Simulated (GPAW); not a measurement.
# Cl K edge and coordination

How does the coordination of the absorber show at the Cl K edge?

Each spectrum comes from a core-hole supercell calculation (GPAW, LDA, full core hole (charged cell), supercells with 7.3 to 7.4 Å between holes, Gaussian full width 0.9 eV up to 4 eV, rising linearly to 3.5 eV at 25 eV). Logs are left out.

The database entry behind the starting cell is an old determination (1928), so it need not match the best structure at ambient conditions.

## (1) The absorbers

| crystal | absorber's surroundings | own zero (eV) | rising edge (eV) | first and strongest maxima up to 24 eV above its own zero, eV (height) |
| --- | --- | --- | --- | --- |
| CsCdCl3 (Pm-3m) | 2 Cd at 2.60 Å (linear, site symmetry 4/mmm) | 2806.1 | 2808.9 | 3.2 eV (0.79), 6.1 eV (2.24), 9.0 eV (1.63) and 18.6 eV (1.46) |
| CdCl2 (R-3m) | 3 Cd at 2.66 Å (pyramidal, site symmetry 3m) | 2807.6 | 2808.3 | 1.5 eV (2.40), 6.9 eV (1.92) and 17.1 eV (1.48) |

The rising edge is the photon energy at which the scaled intensity first reaches 0.6 (total-energy differences plus the lowest empty eigenvalue of the charged cell, less 17.8 eV, the free-atom term for the hole's spin); it carries a common error. In the free atom LDA prices this hole about 10 eV below PBE, which is itself good to a few eV.

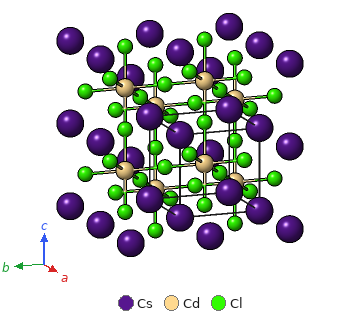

CsCdCl3 (Pm-3m) (caesium purple, cadmium orange, chlorine green). 2×2×2 cells are drawn. Some periodic images of atoms are drawn too.

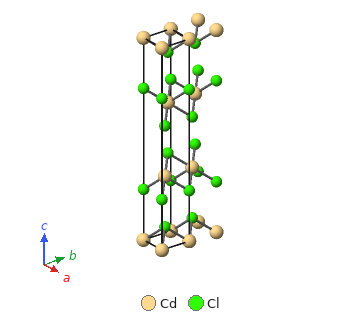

CdCl2 (R-3m) (cadmium orange, chlorine green). Bonds to atoms that aren't drawn are left out. 1×2×1 conventional cells are drawn. Some periodic images of atoms are drawn too.

## (2) The spectra

Energy from 2806.1 eV, the lowest zero; each curve has a mean of 1 over its first 20 eV:

| E (eV) | CsCdCl3 | CdCl2 |
| --- | --- | --- |
| -2.0 | 0.00 | 0.00 |
| -0.5 | 0.00 | 0.00 |
| 1.0 | 0.09 | 0.01 |
| 2.5 | 0.52 | 1.51 |
| 4.0 | 0.43 | 0.15 |
| 5.5 | 1.73 | 0.72 |
| 7.0 | 1.87 | 1.63 |
| 8.5 | 1.56 | 1.90 |
| 10.0 | 1.03 | 0.57 |
| 11.5 | 0.43 | 0.43 |
| 13.0 | 0.59 | 0.55 |
| 14.5 | 0.87 | 0.72 |
| 16.0 | 1.02 | 0.92 |
| 17.5 | 1.35 | 1.31 |
| 19.0 | 1.45 | 1.45 |
| 20.5 | 1.22 | 1.15 |
| 22.0 | 1.11 | 1.01 |
| 23.5 | 1.21 | 1.03 |
| 25.0 | 1.21 | 1.02 |
| 26.5 | 1.15 | 1.10 |
| 28.0 | 1.18 | 1.25 |
| 29.5 | 1.39 | 1.32 |
| 31.0 | 1.60 | 1.28 |

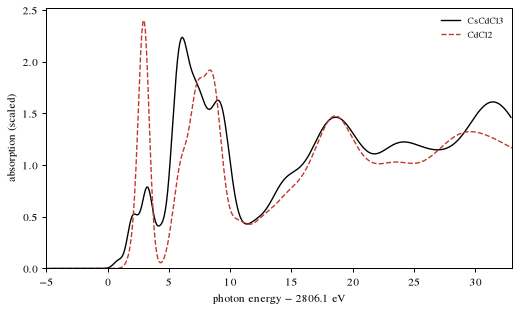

The Cl K edges.

## (3) Reading

After the best relative shift (up to 4 eV allowed) the shapes differ by 38 % r.m.s. (of the curve's own r.m.s. level). Between 0 and 20 eV on the axis shown, they part most near 2.8 eV, where CdCl2 (R-3m) is higher by 1.7. The rising edges span 0.6 eV, lowest for CdCl2 (R-3m). A K edge sees empty p states on the absorber.

 Lifetime broadening is put in by hand, and intensities beyond about 20 eV depend on it. Meshes are coarse enough for small ripples in CsCdCl3 (Pm-3m) and CdCl2 (R-3m). The structures are entries of the Crystallography Open Database, used as given.

Measured cost of this study's runs, whether or not they are used above (GPAW, LDA), on shared hosts:

| run | formula | atoms | k-mesh | cutoff | spectrum's k-mesh | empty bands | core hole | hardware | wall time |
| --- | --- | --- | --- | --- | --- | --- | --- | --- | --- |
| SCF | CdCl2 | 3 | 8×8×8 | 500 eV | – | – | – | 8 MPI ranks of Arm Neoverse V2 | 29 s |
| SCF | CdCl2 | 12 | 3×3×3 | 500 eV | – | – | – | 8 MPI ranks of Arm Neoverse V2 | 19 s |
| core-level spectrum | CdCl2 | 12 | 3×3×3 | 500 eV | 4×4×4 | 180 | FCH | 8 MPI ranks of Arm Neoverse V2 | 2.2 min |
| SCF | CsCdCl3 | 5 | 5×5×5 | 430 eV | – | – | – | 4 MPI ranks of Intel Xeon Platinum 8375C at 2.90GHz (Ice Lake) | 8.2 s |
| SCF | CsCdCl3 | 10 | 3×3×3 | 430 eV | – | – | – | 4 MPI ranks of Intel Xeon Platinum 8375C at 2.90GHz (Ice Lake) | 20 s |
| core-level spectrum | CsCdCl3 | 10 | 3×3×3 | 430 eV | 4×4×4 | 170 | FCH | 4 MPI ranks of Intel Xeon Platinum 8375C at 2.90GHz (Ice Lake) | 1.8 min |

[Hosts, paths, dates, database ids (printed as entryN), source tags and the programs' standing remarks are cut or masked in the printed files.]
